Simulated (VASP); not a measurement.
# Magnetic order in a calculation of VSi₂

VSi₂ (space group P6₄22, No. 181). Collinear spins, PBEsol+U in VASP. Arrows show the moments; their direction in space is only a way to draw them. Other atoms are drawn small. Thin lines mark a cell that repeats in the calculation.

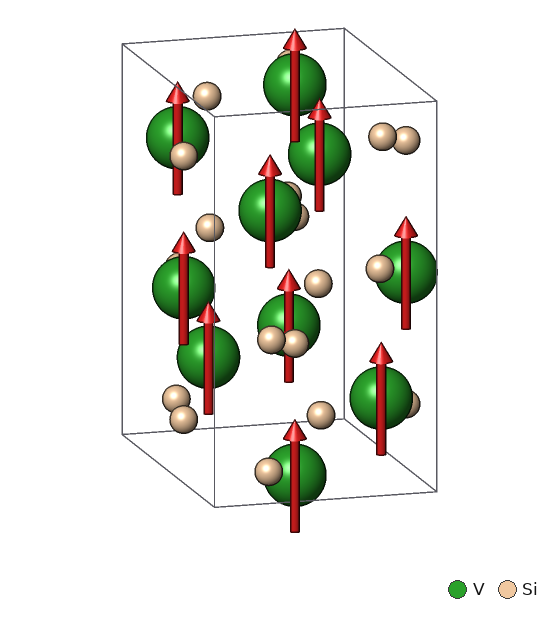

The V atoms carry 0.67 μB each, as VASP attributes them to the atoms. All V moments point the same way: the order is ferromagnetic. One run doesn't tell whether another order has a lower energy.

Cost of the run (VASP, SCF, PBEsol+U, spin-polarised, VSi2, 18 atoms, k-mesh 4×4×3, cutoff 350 eV): 5.1 min of wall time on 2 MPI ranks of AMD EPYC 7R43 (Zen 3), shared host.
